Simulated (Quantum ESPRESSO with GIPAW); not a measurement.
# Strain and the 27Al shielding in AlPO4

GIPAW runs (PBEsol, plane-wave PAW from pslibrary 1.0.0 recipes, cutoffs 55 and 330 Ry, one 4×4×3 mesh for all shielding runs; Quantum ESPRESSO with GIPAW, a patched development version; no spin-orbit coupling, no macroscopic shape term) on AlPO4, space group P6_3mc before straining. The cell below is strained equally along all axes, and the atoms are relaxed in pw.x at each strain, zero included.

```
P Al O
1.0
     5.09760    0.00000    0.00000
    -2.54880    4.41465    0.00000
     0.00000    0.00000    8.34410
P Al O
2 2 8
Direct
  0.66667 0.33333 0.93684
  0.33333 0.66667 0.43684
  0.66667 0.33333 0.56232
  0.33333 0.66667 0.06232
  0.49152 0.98304 0.49616
  0.98304 0.49152 0.99616
  0.49152 0.50848 0.49616
  0.50848 0.01696 0.99616
  0.01696 0.50848 0.49616
  0.50848 0.49152 0.99616
  0.66667 0.33333 0.75918
  0.33333 0.66667 0.25918
```

The cell is an entry of the Crystallography Open Database; it need not be the form that is stable at ambient conditions.

The bonds are those of Al (atom 3; AlO4). One row is withheld.

| strain (%) | mean bond (Å) | σ_iso P (ppm) | σ_iso Al (ppm) | σ_iso O(1) (ppm) | σ_iso O(2) (ppm) | span Al (ppm) |
| --- | --- | --- | --- | --- | --- | --- |
| -1.5 | 1.6124 | 343.95 | 496.82 | 206.18 | 205.32 | 1.3 |
| -1.125 | 1.6198 | 343.27 | 499.28 | 205.81 | 204.99 | 1.2 |
| -0.75 | 1.6272 | ? | ? | ? | ? | ? |
| 0 | 1.6422 | 341.01 | 506.42 | 204.47 | 203.75 | 1.0 |
| +0.375 | 1.6497 | 340.19 | 508.74 | 203.96 | 203.26 | 1.0 |
| +0.75 | 1.6573 | 339.35 | 511.03 | 203.42 | 202.75 | 0.9 |
| +1.5 | 1.6725 | 337.58 | 515.50 | 202.24 | 201.61 | 0.8 |

**Task.** Fit σ_iso of Al against strain, judge whether a straight line is enough, and predict the withheld row at -0.75 %.

1. With n = 6: Σx = 0.000, Σy = 3037.79, Σx² = 6.4688, Σxy = 40.380.

2. Slope b = (nΣxy − ΣxΣy)/(nΣx² − (Σx)²) = 6.24 ppm per %, intercept a = (Σy − bΣx)/n = 506.30 ppm.

3. Residuals (run less line), in the order of the table: -0.11, +0.00, +0.12, +0.10, +0.05, -0.16 ppm. They bend in one sense; the largest is 0.9 % of the range of σ, so a line serves for most purposes and a parabola takes up the rest: σ = 506.42 + 6.225 x − 0.116 x², with residuals of 0.01 ppm or less.

4. At -0.75 % (inside the fitted range) the line gives 501.62 ppm and the parabola 501.69 ppm.

5. The run gives:

```csv
strain (%),mean bond (Å),σ_iso P (ppm),σ_iso Al (ppm),σ_iso O(1) (ppm),σ_iso O(2) (ppm),span Al (ppm)
-0.75,1.6272,342.54,501.69,205.39,204.60,1.1
```

Prediction less run: the line misses by -0.07 ppm, the parabola hits it to the digits shown. By the parabola, a strain of +1 % changes σ of Al by +6.11 ppm and one of −1 % by -6.34 ppm; the mean slope is +6.24 ppm per %, or 3.1 ppm for 0.01 Å of mean bond length. The shift moves the opposite way, scaled by the slope of a reference line. Over the table σ of P goes from 343.95 to 337.58 ppm. Over the table σ of O(1) goes from 206.18 to 202.24 ppm. Over the table σ of O(2) goes from 205.32 to 201.61 ppm. Zero strain is the database's lattice with relaxed atoms, not this functional's rest cell, and neither cutoff nor mesh was tested for the slopes. The omitted shape term, common to all sites, changes with strain too. This build of gipaw.x prints that it is not audited and that its numbers are no references by themselves. The relaxations ran on cheaper settings and stop at small residual forces, which adds noise that small residuals can't be told from. 27Al is quadrupolar, so a real line also moves with the field gradient, which is not computed here. pw.x warned of eigenvalues not converged in some cycles of these runs, which then met the threshold.

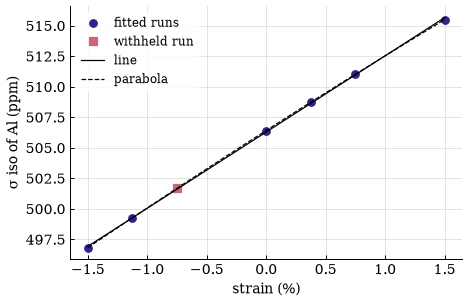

σ_iso of Al against strain.

Wall times in the study that this comes from, which may hold more runs than are used here (PBEsol, AlPO4, 12 atoms, k-mesh 4×4×3, cutoff 55 Ry), all on 4 MPI ranks of Arm Neoverse V2, shared host:

| program | run | runs | wall time |
| --- | --- | --- | --- |
| Quantum ESPRESSO's pw.x | SCF | 7 | 69 s to 1.9 min each |
| Quantum ESPRESSO's gipaw.x | NMR shieldings | 7 | 6.3 to 6.7 min each |

Each time is that of one step. Some steps read the files of earlier runs, which need not all be listed here.

[Banner, clock, file and message-heading lines were taken out of the pw.x and gipaw.x logs.]

[Logs are printed without paths, hosts, clocks, repeated set-up lines and the standing remarks that a program may print on its own settings, such as how far it seeks lower states.]

[Hosts, paths, dates, database ids (printed as entryN), source tags and the programs' standing remarks are cut or masked in the printed files.]

[This study's Quantum ESPRESSO runs used a patched development version (8.0dev).]
